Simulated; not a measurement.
## Run report: HBr, geometry relaxation

HBr, computed with RKS PBE0-D4/def2-TZVP.

Figures and captions count atoms from 1; the log counts them from 0 in places.

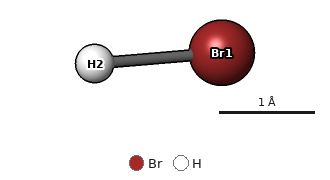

**Figure 1.** The input geometry (ball-and-stick view, seen at a tilt; atoms are numbered from 1 in the order of the input). Bond lengths as drawn: Br–H 1.43 Å.

## Input
```yaml
crystal:
  periodic: [false, false, false]
  atoms:
    - {symbol: Br, position_ang: [-0.540550, -0.129402, -2.313700]}
    - {symbol: H, position_ang: [0.197489, 0.019719, -1.102427]}
basis:
  gaussian: {orbitals: def2-TZVP}
hamiltonian: {xc: pbe0, dispersion: d4}
relax: {f_tol: 0.005, max_steps: 200}
```

Run as:
```bash
dft run in.yaml --threads 4 --pin off --events-out ev --progress --plain --max-ram 9574MiB
```

## What the program printed
```
Functional definition: PBE0
  name "PBE0"
  cite "Adamo & Barone, J. Chem. Phys. 110, 6158 (1999) doi:10.1063/1.478522"
  cite "Perdew, Burke & Ernzerhof, Phys. Rev. Lett. 77, 3865 (1996) doi:10.1103/PhysRevLett.77.3865"
  parent pbe
  parameter a = 0.25
  parameter kappa = 0.804
  parameter beta = 0.06672455060314922
  exchange = (1 - a)*pbe_x(kappa = kappa, mu = beta*pi^2/3) + a*exact_x
  correlation = pbe_c(beta = beta)
457 factors; their error is unknown
mean field evaluation 1: about -70054.0295 eV, gradient 6.5e0 eV
mean field evaluation 2: about -70054.0955 eV, gradient 3.6e0 eV
mean field evaluation 4: about -70054.1321 eV, gradient 7.0e-2 eV
mean field evaluation 8: about -70054.5724 eV, gradient 6.5e-3 eV
mean field -70054.57236438 eV, -2574.4580496963 hartree, gradient 2.1e-5 eV, S^2 0.000000; 0 other end points of the search recorded, 0 dependent functions left out
the calculation of the forces begins
reference -70054.57238166 eV, -2574.4580503314 hartree; 18, 18 occupied and 36, 36 virtual orbitals, 457 factors
relax step   1: F+E_penalty+E_count = -70054.57788558 eV  Δ(F+E_penalty+E_count) = +0.000e0 eV  max|allowed force component| = 1.238e-1 eV/Å  Δτ_max = 0.0000 Å  (23 SCF iters, accepted)
these checks for a lower state are left out or cut short: starts, cluster_reference, orbital_swaps, neighbouring_geometries, increment
457 factors; their error is unknown
mean field evaluation 16: about -70054.1322 eV, gradient 1.7e-4 eV
mean field -70054.57276892 eV, -2574.4580645631 hartree, gradient 9.2e-6 eV, S^2 0.000000; 0 other end points of the search recorded, 0 dependent functions left out
the calculation of the forces begins
reference -70054.57278620 eV, -2574.4580651980 hartree; 18, 18 occupied and 36, 36 virtual orbitals, 457 factors
relax step   2: F+E_penalty+E_count = -70054.57828858 eV  Δ(F+E_penalty+E_count) = -4.030e-4 eV  max|allowed force component| = 2.198e-2 eV/Å  Δτ_max = 0.0023 Å  (29 SCF iters, accepted)
these checks for a lower state are left out or cut short: starts, cluster_reference, orbital_swaps, neighbouring_geometries, increment
457 factors; their error is unknown
mean field -70054.57278216 eV, -2574.4580650495 hartree, gradient 9.1e-6 eV, S^2 0.000000; 0 other end points of the search recorded, 0 dependent functions left out
the calculation of the forces begins
reference -70054.57279944 eV, -2574.4580656844 hartree; 18, 18 occupied and 36, 36 virtual orbitals, 457 factors
relax step   3: F+E_penalty+E_count = -70054.57830148 eV  Δ(F+E_penalty+E_count) = -1.290e-5 eV  max|allowed force component| = 1.075e-4 eV/Å  Δτ_max = 0.0005 Å  (30 SCF iters, accepted)
457 factors; their error is unknown
mean field evaluation 32: about -70054.1322 eV, gradient 1.2e-4 eV
```

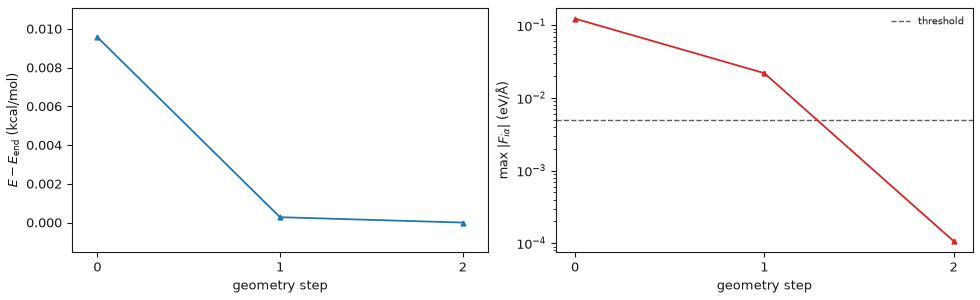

**Figure 2.** Progress of the relaxation, step by step (the first geometry is step 0 here and step 1 in the log). After 2 geometry steps the energy has fallen by 0.01 kcal/mol. Largest force component: 0.12 eV/Å at the start, 0.00011 eV/Å at the end. The atoms keep their places after the best rigid fit (all moves are under 0.005 Å). Among the contacts that change: Br1–H2 1.426 → 1.421 Å. (Atoms are counted from 1 in the order of the input.)

```
mean field -70054.57278216 eV, -2574.4580650495 hartree, gradient 9.1e-6 eV, S^2 0.000000; 1 other end points of the search recorded, 0 dependent functions left out
the calculation of the forces begins
reference -70054.57279944 eV, -2574.4580656844 hartree; 18, 18 occupied and 36, 36 virtual orbitals, 457 factors
Total energy: -70054.57831875 eV, -2574.4582685156 hartree
Atom 0 at    -0.539080    -0.129105    -2.311287 Å, force    -0.000065    -0.000013    -0.000107 eV/Å
Atom 1 at     0.196019     0.019422    -1.104840 Å, force     0.000065     0.000013     0.000107 eV/Å
Dipole moment:     0.102636     0.020738     0.168446 e Å
```

## Trajectory as extended XYZ (Å, eV, eV/Å), 3 frames, from step=1 to step=3
```
2
Properties=species:S:1:pos:R:3:forces:R:3 step=1 energy=-70054.57789
Br   -0.5405   -0.1294   -2.3137    0.0754   0.0152   0.1238
H     0.1975    0.0197   -1.1024   -0.0754  -0.0152  -0.1238
2
Properties=species:S:1:pos:R:3:forces:R:3 step=2 energy=-70054.57829
Br   -0.5393   -0.1292   -2.3117    0.0134   0.0027   0.0220
H     0.1963    0.0195   -1.1044   -0.0134  -0.0027  -0.0220
2
Properties=species:S:1:pos:R:3:forces:R:3 step=3 energy=-70054.57830
Br   -0.5391   -0.1291   -2.3113   -0.0001   0.0000  -0.0001
H     0.1960    0.0194   -1.1048    0.0001   0.0000   0.0001
```

## Key numbers

| quantity | value |
| --- | --- |
| outcome | converged |
| total energy | −70054.5783 eV |
| mean-field energy | −70054.5728 eV |
| dispersion energy | −0.0055 eV |
| SCF solution under orbital rotations | stable |
| largest force (length of the vector) at the end | under 0.001 eV/Å |
| dipole moment | 0.95 D |
| hardware | 4 threads of Arm Neoverse V2, 23 GiB of memory available, shared host |
| wall time | 0.85 s (CPU time 2.6 s) |
| peak memory | 0.43 GiB |
